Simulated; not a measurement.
# PC: a trial structure relaxed

The task: take a trial cell of PC to zero force and stress.

Program: an electronic-structure code. Level of theory: DFT PBE, scalar-relativistic, plane waves, PAW. These are calculated values, not measurements.

### Step 1. The system as given

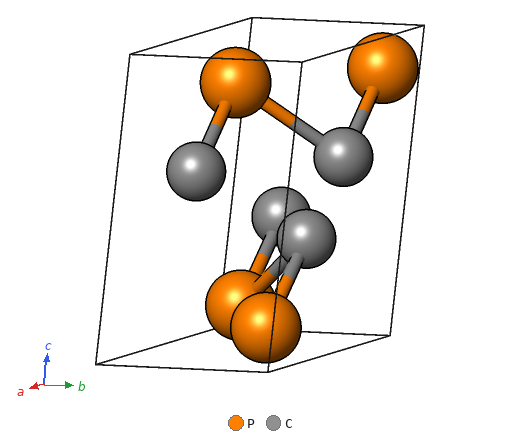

Start, viewed slightly off an axis; phosphorus orange, carbon grey. Atoms on the faces are drawn again on the opposite ones. The cell drawn here is the conventional one.

Cell or atoms stand a little off a more symmetric structure (R-3m at a tolerance of 0.3 Å), so results at this geometry aren't those of that ideal crystal.

Coordinates:

```
CELL_PARAMETERS angstrom
2.34723 -1.27906 0.00000
2.34723 1.27906 0.00000
-1.31516 0.00000 4.18530
ATOMIC_POSITIONS crystal
P 0.99987 0.74741 0.12617
P 0.25259 0.00013 0.87383
C 0.50486 0.25858 0.61794
C 0.74142 0.49514 0.38206
```

A structure generator made this guess: 5-, 6-connected net, elements by coordination (C2, No. 5). Lengths come from tabulated atomic sizes and are only a guess.

### Step 2. The guess as it stands, on a coarse mesh

Contents of input.yaml:

```yaml
crystal:
  lattice:
    - [2.34722906, -1.27905829, 0.0]
    - [2.34722906, 1.27905829, 0.0]
    - [-1.31515929, 0.0, 4.18530118]
  atoms:
    - { symbol: P, position: [0.99986798, 0.74740702, 0.12617201] }
    - { symbol: P, position: [0.25259298, 0.00013202, 0.87382799] }
    - { symbol: C, position: [0.50485599, 0.258582, 0.61794001] }
    - { symbol: C, position: [0.741418, 0.49514401, 0.38205999] }
basis:
  ecutwfc: 420
kpoints:
  mp_grid: { grid: [8, 8, 4] }
hamiltonian:
  xc: pbe
scf:
  occupations: { method: gaussian, width: 0.1 }
  lower_state_search: "off"
output:
  forces: true
  stress: true
  eigenvalues: true
```

Run with:

```
dft run input.yaml --threads 1 --pin off --max-ram 2560MiB --backend cpu --events-out ev --progress --plain --runs-dir out
```

The program printed, cut to the lines that bear on the results:

```text
[...]
SCF converged after 7 iterations
Free energy (F): -1999.153730 eV
[...]
E sigma→0 (E₀):  -1999.148061 eV
Entropy (-TS):   -0.011339 eV (-2.835 meV/atom)
Fermi energy:    20.845011 eV
[...]
--- Forces (eV/Å), atoms counted from 1 ---
  atom   1  P      0.99504327     0.05811713    13.04415741
  atom   2  P     -0.99504327     0.05811713   -13.04415741
  atom   3  C      1.07237172    -0.05811573    -1.13382431
  atom   4  C     -1.07237172    -0.05811573     1.13382431
[...]
--- Stress (GPa, compression-positive) ---
      211.769171       0.000000       7.538447
        0.000000     210.235076      -0.000000
        7.538453      -0.000000     228.335099
  P = ⅓ Tr σ = 216.7798 GPa (2167.798 kbar)
--- Band table (eV; the first three rows and the last of 78) ---
  k-point 0: bands = ["-3.4376", "4.2313", "4.2617", "17.3223", "19.0262", "19.5118", "19.6706", "19.8583", "20.3020", "21.1620", "24.7814", "26.2273", "27.9560"]
[...]
```

It took 2.7 s on 1 thread of Arm Neoverse V2, shared host; peak memory 0.29 GiB.

The probe gives pressure 216.8 GPa, largest force 13.08 eV/Å, gap on this mesh none (metal). A guess like this is first relaxed loosely on the coarse mesh.

### Step 3. Spin check on a coarse mesh

input.yaml, as its differences from that of step 2:

```diff
@@ -8,4 +8,4 @@
     - { symbol: P, position: [0.25259298, 0.00013202, 0.87382799] }
-    - { symbol: C, position: [0.50485599, 0.258582, 0.61794001] }
-    - { symbol: C, position: [0.741418, 0.49514401, 0.38205999] }
+    - { symbol: C, position: [0.50485599, 0.258582, 0.61794001], spin: 1.0 }
+    - { symbol: C, position: [0.741418, 0.49514401, 0.38205999], spin: 1.0 }
 basis:
@@ -23 +23,4 @@
   eigenvalues: true
+  populations: true
+magnetization:
+  spin_polarized: true
```

Run with:

```
dft run input.yaml --threads 1 --pin off --max-ram 2560MiB --backend cpu --events-out ev --progress --plain --runs-dir out
```

The program printed, cut to the lines that bear on the results:

```text
[...]
SCF converged after 16 iterations
Magnetization: -0.0000 μB (9.0000 up, 9.0000 down)
Absolute magnetization: 0.0000 μB (∫|ρ↑−ρ↓|, with the PAW one-centre terms)
Spin contamination: 0.0000 ħ² per cell (⟨S²⟩ above its minimum at these occupations)
[...]
--- Band table (eV; the first three rows and the last of 156) ---
  k-point 0 ↑: bands = ["-3.4376", "4.2313", "4.2617", "17.3222", "19.0262", "19.5118", "19.6706", "19.8583", "20.3020", "21.1621", "24.7814", "26.2273", "27.9560", "28.0752"]
[...]
--- Löwdin populations: 4 sites ---
  site symbol       q [e]    m [muB]
     0      P      4.2041    -0.0000
     1      P      4.2041    -0.0000
     2      C      4.5421    -0.0000
     3      C      4.5421    -0.0000
  spilling = 0.028196 (of n_electrons = 18.000000)
```

Run time: 11 s. Hardware: 1 thread of Arm Neoverse V2, shared host; peak memory 0.32 GiB.

Site by site:

| atom | Löwdin electrons |
| --- | --- |
| P1 | 4.20 |
| P2 | 4.20 |
| C3 | 4.54 |
| C4 | 4.54 |

The Löwdin counts miss 0.51 of the 18 electrons, which the atomic orbitals do not span, so they are no charges.

The same cell is solved with trial moments on C. The largest site moment that stays is 0.00 μB and the cell's total 0.00 μB. The workflow keeps spin only above 0.25 μB on a site, so the next run goes without spin.

(Continued in part 2 of 3.)
